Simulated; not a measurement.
## The vacancy V_O (site 1) in K2MoO4 (C2/m) at charge +1

Aim: the structure, spin and electronic states of V_O (site 1) in K2MoO4 (C2/m) with charge +1. The model is a cell of 56 host atoms with 1 O taken out.

Calculated with an electronic-structure code; plane-wave PAW DFT, PBEsol; relaxation and single points of a defect supercell at fixed charge in a uniform background.

## (1) Starting point

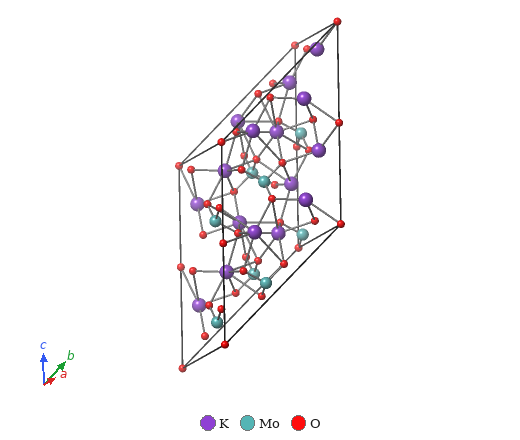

The cell as given, slightly off an axis (potassium purple, molybdenum teal, oxygen red). Bonds to atoms that aren't drawn are left out. Some periodic images of atoms are drawn too.

The cell holds 55 atoms: 16 K, 8 Mo and 31 O. Cell: a = 9.638 Å, b = 11.282 Å, c = 13.703 Å, α = 44.1°, β = 91.4°, γ = 81.4°. It derives from K2MoO4 (space group C2/m). Nearest the centre at fractional (0.347, 0.728, 0.414): Mo23 at 1.77 Å, K9 at 2.75 Å, K1 at 2.76 Å, O54 at 2.87 Å, K5 at 2.87 Å, O35 at 2.89 Å, O42 at 2.90 Å, K14 at 2.91 Å. The cell carries charge +1.

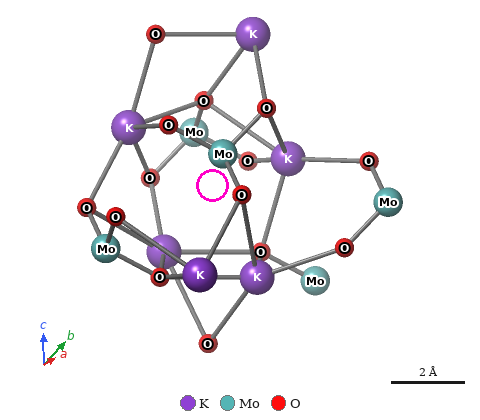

The atoms within 5 Å of the centre. A ring marks the centre wherever it is empty.

The host's dielectric constants go in as inputs: (2.71, 2.75, 2.72) for the electrons alone, principal values (5.40, 6.49, 13.84) with the ions, from a response run on this crystal (DFPT, PBEsol) at that run's own cell.

The cell's shortest repeat is 9.6 Å.

The total moment is held at 1 μB.

## (2) Geometry, PBEsol

Each atom starts 0.05 Å or so off its site in a random direction. Forces are taken at one point at (¼, ¼, ¼). The cell holds 1 electron fewer than the neutral one, with a uniform background that keeps it neutral on the whole. The electron count is odd, so at least one spin is unpaired; this run locks the moment at 1 μB.

The input, qp1_M1.relax/input.yaml:

```yaml
crystal:
  lattice:
    - [-3.24276049, 6.0559037, 6.76040207]
    - [9.04886798, 0.0, 6.73828767]
    - [12.29162847, 6.0559037, -0.0221144]
  atoms:
    - { symbol: K, position: [0.13761593, 0.62723073, 0.36238407] }
    - { symbol: K, position: [0.13761593, 0.62723073, 0.86238407] }
    - { symbol: K, position: [0.63761593, 0.12723073, 0.36238407] }
    - { symbol: K, position: [0.63761593, 0.12723073, 0.86238407] }
    - { symbol: K, position: [0.36238407, 0.87276927, 0.13761593] }
    - { symbol: K, position: [0.36238407, 0.87276927, 0.63761593] }
    - { symbol: K, position: [0.86238407, 0.37276927, 0.13761593] }
    - { symbol: K, position: [0.86238407, 0.37276927, 0.63761593] }
    - { symbol: K, position: [0.20372179, 0.04731594, 0.29627821] }
    - { symbol: K, position: [0.20372179, 0.04731594, 0.79627821] }
    - { symbol: K, position: [0.70372179, 0.54731594, 0.29627821] }
    - { symbol: K, position: [0.70372179, 0.54731594, 0.79627821] }
    - { symbol: K, position: [0.29627821, 0.45268406, 0.20372179] }
    - { symbol: K, position: [0.29627821, 0.45268406, 0.70372179] }
    - { symbol: K, position: [0.79627821, 0.95268406, 0.20372179] }
    - { symbol: K, position: [0.79627821, 0.95268406, 0.70372179] }
    - { symbol: Mo, position: [0.47504714, 0.29941831, 0.02495286] }
    - { symbol: Mo, position: [0.47504714, 0.29941831, 0.52495286] }
    - { symbol: Mo, position: [0.97504714, 0.79941831, 0.02495286] }
    - { symbol: Mo, position: [0.97504714, 0.79941831, 0.52495286] }
    - { symbol: Mo, position: [0.02495286, 0.20058169, 0.47504714] }
    - { symbol: Mo, position: [0.02495286, 0.20058169, 0.97504714] }
    - { symbol: Mo, position: [0.52495286, 0.70058169, 0.47504714] }
    - { symbol: Mo, position: [0.52495286, 0.70058169, 0.97504714] }
    - { symbol: O, position: [0.41436176, 0.51096924, 0.34694589] }
    - { symbol: O, position: [0.41436176, 0.51096924, 0.84694589] }
    - { symbol: O, position: [0.91436176, 0.01096924, 0.34694589] }
    - { symbol: O, position: [0.91436176, 0.01096924, 0.84694589] }
    - { symbol: O, position: [0.34694589, 0.72772311, 0.91436176] }
    - { symbol: O, position: [0.84694589, 0.22772311, 0.41436176] }
    - { symbol: O, position: [0.84694589, 0.22772311, 0.91436176] }
    - { symbol: O, position: [0.08563824, 0.98903076, 0.15305411] }
    - { symbol: O, position: [0.08563824, 0.98903076, 0.65305411] }
    - { symbol: O, position: [0.58563824, 0.48903076, 0.15305411] }
    - { symbol: O, position: [0.58563824, 0.48903076, 0.65305411] }
    - { symbol: O, position: [0.15305411, 0.77227689, 0.08563824] }
    - { symbol: O, position: [0.15305411, 0.77227689, 0.58563824] }
    - { symbol: O, position: [0.65305411, 0.27227689, 0.08563824] }
    - { symbol: O, position: [0.65305411, 0.27227689, 0.58563824] }
    - { symbol: O, position: [0.13656592, 0.22467252, 0.36343408] }
    - { symbol: O, position: [0.13656592, 0.22467252, 0.86343408] }
    - { symbol: O, position: [0.63656592, 0.72467252, 0.36343408] }
    - { symbol: O, position: [0.63656592, 0.72467252, 0.86343408] }
    - { symbol: O, position: [0.36343408, 0.27532748, 0.13656592] }
    - { symbol: O, position: [0.36343408, 0.27532748, 0.63656592] }
    - { symbol: O, position: [0.86343408, 0.77532748, 0.13656592] }
    - { symbol: O, position: [0.86343408, 0.77532748, 0.63656592] }
    - { symbol: O, position: [0.47534799, 0.14239928, 0.02465201] }
    - { symbol: O, position: [0.47534799, 0.14239928, 0.52465201] }
    - { symbol: O, position: [0.97534799, 0.64239928, 0.02465201] }
    - { symbol: O, position: [0.97534799, 0.64239928, 0.52465201] }
    - { symbol: O, position: [0.02465201, 0.35760072, 0.47534799] }
    - { symbol: O, position: [0.02465201, 0.35760072, 0.97534799] }
    - { symbol: O, position: [0.52465201, 0.85760072, 0.47534799] }
    - { symbol: O, position: [0.52465201, 0.85760072, 0.97534799] }
  host:
    repeats: [1, 1, 1]
    atoms:
      - { symbol: K, position: [0.13761593, 0.62723073, 0.36238407] }
      - { symbol: K, position: [0.13761593, 0.62723073, 0.86238407] }
      # ... 54 more atoms of the perfect host
total_charge: 1
basis:
  ecutwfc: 420
  xc_grid: 2
hamiltonian:
  xc: pbesol
kpoints:
  mp_grid: { grid: [1, 1, 1], shift: [0.25, 0.25, 0.25] }
magnetization:
  spin_polarized: true
  initial_magnetization: 1
  spin_locking: { lock_magnetization: hard }
scf:
  occupations: { method: fixed }
  max_iter: 60
output:
  forces: true
  charged_corrections:
    epsilon: [2.71, 2.75, 2.72]
    static_epsilon: [[6.43, 0.0, -0.24], [0.0, 13.84, 0.0], [-0.24, 0.0, 5.46]]
    defect_position: [0.346946, 0.727723, 0.414362]
relax:
  f_tol: 0.02
  max_steps: 80
  random_displacement: { amplitude: 0.05, seed: 5926 }
checkpoint:
  write: "../qp1_M1.relax.run"
  compress: false
  write_wavefunctions: true
  write_every: 100000
```

On the command line:

```console
$ dft run input.yaml --threads 4 --pin off --max-ram 7536MiB --backend cpu --events-out ev --progress --plain --runs-dir out
```

Numbers of over 12 decimals in the logs are rounded to 6 here.

What it wrote:

```text
[... repeated set-up lines and file paths are left out, and long positions are rounded to six places ...]
Engine: dft, aarch64-unknown-linux-gnu
Pseudopotentials: kind: paw
Pseudopotential: K, paw, valence charge 9, recommended cutoff 420 eV (normal), K.paw
Pseudopotential: Mo, paw, valence charge 14, recommended cutoff 420 eV (normal), Mo.paw
Pseudopotential: O, paw, valence charge 6, recommended cutoff 420 eV (normal), O.paw
Functional definition: PBEsol
  exchange = pbesol_x
  correlation = pbesol_c
Crystal: 55 atoms, lattice volume = 1005.578 Å³
Basis set: ecut = 420 eV, 19613 PW (Γ), exchange–correlation on 144×160×192 points (8 copies of the dense FFT grid, shifted against one another)
Bands: 276, of which v1, the nominal top of the filled ones, is band 221 counted from 1 (220 counted from 0)
Symmetry: 1 space group operations
k-points: 1
Non-local potential: K, projectors of the file, l = 0: 3, l = 1: 2, l = 2: 2
Non-local potential: Mo, projectors of the file, l = 0: 3, l = 1: 2, l = 2: 2, l = 3: 1
Non-local potential: O, projectors of the file, l = 0: 2, l = 1: 2, l = 2: 1
PAW form: soft (Blöchl's): semilocal exchange-correlation on the pseudo side does not see the compensation charge
PAW frozen core: K, regenerated for the run's functional, and the local potential with it (the file was generated under x = pbe(κ = 0.804, μ = 0.219515), c = pbe(β = 0.066725))
PAW frozen core: Mo, regenerated for the run's functional, and the local potential with it (the file was generated under x = pbe(κ = 0.804, μ = 0.219515), c = pbe(β = 0.066725))
PAW frozen core: O, regenerated for the run's functional, and the local potential with it (the file was generated under x = pbe(κ = 0.804, μ = 0.219515), c = pbe(β = 0.066725))
PAW one-centre angular grid: K, 110 points (default); XC on 64 Gauss nodes
PAW one-centre angular grid: Mo, 590 points (default); XC on 64 Gauss nodes
PAW one-centre angular grid: O, 110 points (default); XC on 64 Gauss nodes
Initial density: superposition of atomic densities (chi_scale 0.1, normalization cell, long waves kept (reshape's long-wave potential 0.24 eV rms))
Starting moments: Σ|m| = 1 μB on 55 of 55 sites
Initial wavefunctions: pseudopotential atomic-orbital guess
Functional: x = pbesol(κ = 0.804, μ = 0.123457), c = pbesol(β = 0.046)
SCF iter   1: F=—  HF=-80919.283246 eV  |F-HF|=—  |Δ(HF+E_count)|=         —  Δρ=4.96e-2 (↑4.87e-2 ↓4.96e-2)  dr2=2.11e2  dr2_m=6.74e-2  M=1.000 μB ∫|m|=1.058 μB  β_m=0.30  ethr=3.10e-3  ⟨swp⟩=5.0  Hψ=1624  notcnv=0  defer=102
preconditioner: auto → Resta (q_TF=auto, 2.378 Å⁻¹)  ε∞=3.3  [insulator: Δε(μ)=2.069 eV  Ē_g=14.313 eV  n_scr=232 (ndim 8)  ℏωp=21.7 eV  f_vac=0.000  ε∞_Penn≈3.3]
spin=Collinear: Resta preconditioning applied to the charge; magnetization (m = ρ↑ − ρ↓) channel mixes plain (no charge-response kernel on spin).
SCF iter   2: F=—  HF=-80875.878747 eV  |F-HF|=—  |Δ(HF+E_count)|=    4.34e1  Δρ=2.49e-2 (↑2.45e-2 ↓2.49e-2)  dr2=4.36e1  dr2_m=7.45e-2  M=1.000 μB ∫|m|=1.065 μB  β_m=0.39  ethr=3.10e-3  ⟨swp⟩=4.0  Hψ=1926  notcnv=0  defer=106
SCF iter   3: F=—  HF=-80863.895793 eV  |F-HF|=—  |Δ(HF+E_count)|=    1.20e1  Δρ=1.05e-2 (↑1.04e-2 ↓1.05e-2)  dr2=6.02e0  dr2_m=3.80e-2  M=1.000 μB ∫|m|=1.079 μB  β_m=0.50  ethr=3.10e-3  ⟨swp⟩=3.0  Hψ=922  notcnv=0  defer=106
SCF iter   4: F=—  HF=-80862.248890 eV  |F-HF|=—  |Δ(HF+E_count)|=    1.65e0  Δρ=5.44e-3 (↑5.44e-3 ↓5.01e-3)  dr2=1.42e0  dr2_m=7.64e-3  M=1.000 μB ∫|m|=1.077 μB  β_m=0.58  ethr=1.37e-3  ⟨swp⟩=2.5  Hψ=862  notcnv=0  defer=106
SCF iter   5: F=—  HF=-80862.189421 eV  |F-HF|=—  |Δ(HF+E_count)|=   5.95e-2  Δρ=4.79e-3 (↑4.36e-3 ↓4.79e-3)  dr2=1.04e0  dr2_m=1.30e-3  M=1.000 μB ∫|m|=1.090 μB  β_m=0.51  ethr=3.21e-4  ⟨swp⟩=3.0  Hψ=1062  notcnv=0  defer=107
SCF iter   6: F=—  HF=-80862.067700 eV  |F-HF|=—  |Δ(HF+E_count)|=   1.22e-1  Δρ=1.13e-3 (↑1.13e-3 ↓1.07e-3)  dr2=4.18e-2  dr2_m=2.32e-4  M=1.000 μB ∫|m|=1.099 μB  β_m=0.68  ethr=2.36e-4  ⟨swp⟩=3.0  Hψ=879  notcnv=0  defer=107
SCF iter   7: F=—  HF=-80862.095735 eV  |F-HF|=—  |Δ(HF+E_count)|=   2.80e-2  Δρ=6.19e-4 (↑6.08e-4 ↓6.19e-4)  dr2=1.67e-2  dr2_m=3.01e-5  M=1.000 μB ∫|m|=1.106 μB  β_m=0.61  ethr=9.48e-6  ⟨swp⟩=3.0  Hψ=871  notcnv=0  defer=107
SCF iter   8: F=—  HF=-80862.096358 eV  |F-HF|=—  |Δ(HF+E_count)|=   6.23e-4  Δρ=2.66e-4 (↑2.66e-4 ↓2.63e-4)  dr2=3.01e-3  dr2_m=1.30e-5  M=1.000 μB ∫|m|=1.108 μB  β_m=0.64  ethr=3.79e-6  ⟨swp⟩=3.0  Hψ=806  notcnv=0  defer=107
SCF iter   9: F=—  HF=-80862.098048 eV  |F-HF|=—  |Δ(HF+E_count)|=   1.69e-3  Δρ=1.07e-4 (↑1.07e-4 ↓9.95e-5)  dr2=4.93e-4  dr2_m=2.27e-6  M=1.000 μB ∫|m|=1.110 μB  β_m=0.64  ethr=6.82e-7  ⟨swp⟩=2.0  Hψ=901  notcnv=0  defer=107
SCF iter  10: F=—  HF=-80862.098346 eV  |F-HF|=—  |Δ(HF+E_count)|=   2.98e-4  Δρ=8.59e-5 (↑8.59e-5 ↓8.44e-5)  dr2=3.24e-4  dr2_m=3.75e-7  M=1.000 μB ∫|m|=1.111 μB  β_m=0.51  ethr=1.12e-7  ⟨swp⟩=2.0  Hψ=800  notcnv=0  defer=107
SCF iter  11: F=—  HF=-80862.098346 eV  |F-HF|=—  |Δ(HF+E_count)|=   3.81e-7  Δρ=3.13e-5 (↑2.99e-5 ↓3.13e-5)  dr2=5.11e-5  dr2_m=1.01e-7  M=1.000 μB ∫|m|=1.111 μB  β_m=0.47  ethr=7.34e-8  ⟨swp⟩=2.0  Hψ=795  notcnv=0  defer=107
SCF iter  12: F=-80862.098369 eV  HF=-80862.098363 eV  |F-HF|=6.02e-6  |Δ(HF+E_count)|=   1.70e-5  Δρ=1.05e-5 (↑1.05e-5 ↓1.04e-5)  dr2=4.49e-6  dr2_m=1.31e-8  M=1.000 μB ∫|m|=1.111 μB  ethr=2.27e-9  ⟨swp⟩=2.0  Hψ=1656  notcnv=0
SCF 1 converged in 12 iterations: F = -80862.098369 eV  dr2 = 4.49e-6
  greatest PAW one-centre occupation: 0.999 electrons in one spin orbital (limit 2), on the Mo atom at site 22 (counted from 0), in its partial waves of l = 0
relax step   1: F+E_penalty+E_count = -80862.09836870 eV  Δ(F+E_penalty+E_count) = +0.000e0 eV  max|allowed force component| = 5.115e0 eV/Å  Δτ_max = 0.0000 Å  (12 SCF iters, dr2 threshold 1.00e-5 eV, accepted)
[... the SCF cycles and remarks between the steps are left out from here to the last step ...]
relax step   2: F+E_penalty+E_count = -80863.56197050 eV  Δ(F+E_penalty+E_count) = -1.464e0 eV  max|allowed force component| = 6.348e-1 eV/Å  Δτ_max = 0.1949 Å  (9 SCF iters, dr2 threshold 1.00e-4 eV, accepted)
relax step   3: F+E_penalty+E_count = -80863.76169760 eV  Δ(F+E_penalty+E_count) = -1.997e-1 eV  max|allowed force component| = 2.680e-1 eV/Å  Δτ_max = 0.2000 Å  (9 SCF iters, dr2 threshold 2.52e-5 eV, accepted)
relax step   4: F+E_penalty+E_count = -80863.79660353 eV  Δ(F+E_penalty+E_count) = -3.491e-2 eV  max|allowed force component| = 5.861e-2 eV/Å  Δτ_max = 0.0781 Å  (8 SCF iters, dr2 threshold 4.49e-6 eV, accepted)
[...]
relax step  18: F+E_penalty+E_count = -80864.21761870 eV  Δ(F+E_penalty+E_count) = -2.389e-3 eV  max|allowed force component| = 2.676e-2 eV/Å  Δτ_max = 0.0220 Å  (7 SCF iters, dr2 threshold 1.11e-6 eV, accepted)
relax step  19: F+E_penalty+E_count = -80864.21677660 eV  Δ(F+E_penalty+E_count) = +8.421e-4 eV  max|allowed force component| = 4.383e-2 eV/Å  Δτ_max = 0.0812 Å  (10 SCF iters, rejected (line search))
relax step  20: F+E_penalty+E_count = -80864.21890177 eV  Δ(F+E_penalty+E_count) = -1.283e-3 eV  max|allowed force component| = 1.922e-2 eV/Å  Δτ_max = 0.0393 Å  (9 SCF iters, accepted)
SCF iter   1: F=—  HF=-80864.220480 eV  |F-HF|=—  |Δ(HF+E_count)|=         —  Δρ=6.77e-4 (↑6.77e-4 ↓6.46e-4)  dr2=9.45e-3  dr2_m=2.42e-4  M=1.000 μB ∫|m|=1.074 μB  β_m=0.30  ethr=2.07e-5  ⟨swp⟩=5.0  Hψ=1207  notcnv=0  defer=107
SCF iter   2: F=—  HF=-80864.219643 eV  |F-HF|=—  |Δ(HF+E_count)|=   8.37e-4  Δρ=4.75e-4 (↑4.75e-4 ↓4.54e-4)  dr2=4.22e-3  dr2_m=1.30e-4  M=1.000 μB ∫|m|=1.074 μB  β_m=0.57  ethr=2.14e-6  ⟨swp⟩=2.0  Hψ=592  notcnv=0  defer=107
SCF iter   3: F=—  HF=-80864.219350 eV  |F-HF|=—  |Δ(HF+E_count)|=   2.93e-4  Δρ=2.15e-4 (↑2.15e-4 ↓2.12e-4)  dr2=1.78e-3  dr2_m=9.00e-6  M=1.000 μB ∫|m|=1.074 μB  β_m=0.50  ethr=9.56e-7  ⟨swp⟩=2.0  Hψ=879  notcnv=0  defer=106
SCF iter   4: F=—  HF=-80864.219106 eV  |F-HF|=—  |Δ(HF+E_count)|=   2.44e-4  Δρ=4.17e-5 (↑4.17e-5 ↓3.98e-5)  dr2=5.54e-5  dr2_m=7.49e-7  M=1.000 μB ∫|m|=1.074 μB  β_m=0.64  ethr=4.03e-7  ⟨swp⟩=2.0  Hψ=797  notcnv=0  defer=102
SCF iter   5: F=—  HF=-80864.219314 eV  |F-HF|=—  |Δ(HF+E_count)|=   2.08e-4  Δρ=1.92e-5 (↑1.89e-5 ↓1.92e-5)  dr2=1.61e-5  dr2_m=5.30e-8  M=1.000 μB ∫|m|=1.075 μB  β_m=0.64  ethr=1.26e-8  ⟨swp⟩=2.0  Hψ=873  notcnv=0  defer=102
SCF iter   6: F=—  HF=-80864.219316 eV  |F-HF|=—  |Δ(HF+E_count)|=   2.35e-6  Δρ=1.15e-5 (↑1.15e-5 ↓1.13e-5)  dr2=5.64e-6  dr2_m=2.05e-8  M=1.000 μB ∫|m|=1.075 μB  β_m=0.64  ethr=3.65e-9  ⟨swp⟩=2.0  Hψ=793  notcnv=0  defer=102
SCF iter   7: F=—  HF=-80864.219318 eV  |F-HF|=—  |Δ(HF+E_count)|=   1.16e-6  Δρ=3.37e-6 (↑3.37e-6 ↓3.21e-6)  dr2=5.39e-7  dr2_m=3.38e-9  M=1.000 μB ∫|m|=1.075 μB  β_m=0.72  ethr=1.28e-9  ⟨swp⟩=2.0  Hψ=779  notcnv=0  defer=102
SCF iter   8: F=—  HF=-80864.219318 eV  |F-HF|=—  |Δ(HF+E_count)|=   5.60e-7  Δρ=2.38e-6 (↑2.37e-6 ↓2.38e-6)  dr2=2.59e-7  dr2_m=2.85e-10  M=1.000 μB ∫|m|=1.075 μB  β_m=0.61  ethr=1.22e-10  ⟨swp⟩=2.0  Hψ=795  notcnv=0  defer=102
SCF iter   9: F=-80864.219318 eV  HF=-80864.219318 eV  |F-HF|=2.69e-8  |Δ(HF+E_count)|=   2.53e-8  Δρ=7.78e-7 (↑7.78e-7 ↓7.52e-7)  dr2=2.56e-8  dr2_m=1.76e-10  M=1.000 μB ∫|m|=1.075 μB  ethr=2.27e-11  ⟨swp⟩=2.0  Hψ=1618  notcnv=0
SCF 21 converged in 9 iterations: F = -80864.219318 eV  dr2 = 2.56e-8
relax step  21: F+E_penalty+E_count = -80864.21931813 eV  Δ(F+E_penalty+E_count) = -4.164e-4 eV  max|allowed force component| = 1.569e-2 eV/Å  Δτ_max = 0.0384 Å  (9 SCF iters, accepted)
NSCF: frozen V_eff on 1 k-points
the band table was solved once a step of the walk had ended and its energy, with any forces and stress, was formed, with the checks that follow a solve (2322 applications of the Hamiltonian). They found nothing against the state; [...]
SCF converged after 9 iterations
Stability checked in part: among states of this total moment the steps that led to this state did not find it unstable. No probe was made; neither looks for a lower state of another moment (fixed_total_moment; see scf.lower_state_search)
Magnetization: 1.0000 μB (221.0000 up, 220.0000 down)
Absolute magnetization: 1.0793 μB (∫|ρ↑−ρ↓|, with the PAW one-centre terms)
Spin contamination: 0.0024 ħ² per cell (⟨S²⟩ above its minimum at these occupations)
Per-site moments (μB) at R_I (Å): [(0.000104619, 1.081933), (1.644070242770807e-5, 1.091513), (8.607641822357786e-5, 1.131933), [... 52 left out ...]
Free energy (F): -80864.219318 eV
Harris-Foulkes:  -80864.219318 eV  (|F-HF|=2.69e-8)
Internal energy: -80864.219318 eV  (E = F + TS)
E sigma→0 (E₀):  -80864.219318 eV
Fermi energy:    6.276194 (↑ 6.276194, ↓ 3.426999) eV
--- Per-component energies (eV) ---
  E_band       = -4251.707839
  E_kinetic    = 12960.976509
  E_local      = -36830.257302  (includes V_loc(G=0)·N_el)
  E_nonlocal   = 2855.078025
  E_hartree    = 13397.936342
  E_xc         = -5831.991493
  E_vxc        = -7314.051376  (∫ρ·V_xc dr)
  E_paw        = -42046.248565  (= ΣΔE_a)
  E_vpaw       = -2719.399898  (= ΣTr[D̂ρ^β])
  E_aug_tail   = 0.075911  (compensation charges beyond the density's cutoff)
  E_ewald      = -25374.283227
  E_core_change = 4.494482  (= ΣΔE_core)
  E_smearing   = -0.000000  (= −TS)
  E_closure    = 0.000000  (closes the sum)
  E_deformation_potential = 12.972545  (in the stress; not in F)
  Σ components = -80864.219318   (vs F -80864.219318, Δ=0.00e0)
--- Forces (eV/Å), atoms counted from 1 ---
  atom   1  K     -0.00224020     0.00194870    -0.00107249
  atom   2  K      0.00141717    -0.00166077    -0.00171215
  [... 2 atoms left out ...]
  atom   5  K      0.00023920     0.00082221     0.00053755
  [... 3 atoms left out ...]
  atom   9  K     -0.00054947     0.00055393    -0.00092933
  [... 4 atoms left out ...]
  atom  14  K     -0.00055883     0.00030971    -0.00066035
  [... 8 atoms left out ...]
  atom  23  Mo    -0.00678688     0.00186044     0.01450080
  [... 1 atom left out ...]
  atom  25  O     -0.00687768     0.00639603    -0.01387035
  [... 6 atoms left out ...]
  atom  32  O      0.00042123     0.00132673     0.00130846
  [... 2 atoms left out ...]
  atom  35  O      0.00229362    -0.00101747    -0.00318762
  [... 6 atoms left out ...]
  atom  42  O      0.01182756    -0.00797607    -0.00282005
  [... 11 atoms left out ...]
  atom  54  O     -0.00366048     0.00135725    -0.00267594
  [... 1 atom left out ...]
  max |Σ_I F_I| component: 7.82e-5 eV/Å
--- Charged-cell corrections in eV (Makov–Payne, q = +1.000 e, ε = [[6.430, 0.000, -0.240], [0.000, 13.840, 0.000], [-0.240, 0.000, 5.460]]) ---
  F (periodic)     = -80864.219318  (uncorrected; the corrections below are reported, never added to it)
  E_corr1          = +0.250368  (monopole, q²α_M/2ε̄L, of the cell on which ε is isotropic)
  F Makov-Payne    = -80863.968950  (F + E_corr1; no measured alignment; for a localised charge, not one spread in a band: unchecked)
  no potential alignment in this run, which stands beside a crystal: run the host's input off dft write-host-input, and read the two finished runs by dft place-levels (neither reads a slab, a wire or a sheet, whose cell leaves a vacuum)
--- Band table (eV) ---
  k-point 0 ↑: bands = ["-57.0552", "-56.6579", "-56.6209", "-56.5866", [... 268 left out ...] "11.7745", "11.7915", "11.8819", "11.9285"]
  k-point 0 ↓: bands = ["-57.0262", "-56.6578", "-56.6205", "-56.5866", [... 268 left out ...] "11.7918", "11.8135", "11.8931", "11.9413"]
--- Relaxed structure (21 steps of the walk, 19 accepted, 0 SCFs on fresh bases) ---
  F+E_penalty+E_count = -80864.21931813 eV   max|allowed force component| = 1.569e-2 eV/Å
  atoms:
    - { symbol: K, position: [0.106764, 0.637268, 0.349292] }
    - { symbol: K, position: [0.135647, 0.628350, 0.860079] }
    [... 2 atoms left out ...]
    - { symbol: K, position: [0.353687, 0.896408, 0.107653] }
    [... 3 atoms left out ...]
    - { symbol: K, position: [0.208174, 0.049116, 0.293845] }
    [... 4 atoms left out ...]
    - { symbol: K, position: [0.295889, 0.437002, 0.726998] }
    [... 8 atoms left out ...]
    - { symbol: Mo, position: [0.529851, 0.681830, 0.467209] }
    [... 1 atom left out ...]
    - { symbol: O, position: [0.409238, 0.587353, 0.416555] }
    [... 6 atoms left out ...]
    - { symbol: O, position: [0.090835, 0.983185, 0.157500] }
    [... 2 atoms left out ...]
    - { symbol: O, position: [0.568716, 0.474948, 0.651028] }
    [... 6 atoms left out ...]
    - { symbol: O, position: [0.655524, 0.715861, 0.362892] }
    [... 11 atoms left out ...]
    - { symbol: O, position: [0.499327, 0.845503, 0.461946] }
    [... 1 atom left out ...]
```

The job ended after 7.4 min (4 threads of Arm Neoverse V2, shared host; peak memory 3.2 GiB).

(Continued in part 2 of 2.)

[Logs are printed without paths, hosts, clocks, repeated set-up lines and the standing remarks that a program may print on its own settings, such as how far it seeks lower states.]

[Hosts, paths, dates, database ids (printed as entryN), source tags and the programs' standing remarks are cut or masked in the printed files.]

[A defect's name tells the site on which it was built; relaxed atoms can leave that site.]

[For some hosts the program warned that the k-mesh of the response run may be too coarse for force constants and the static dielectric constant; such warnings are not shown here.]
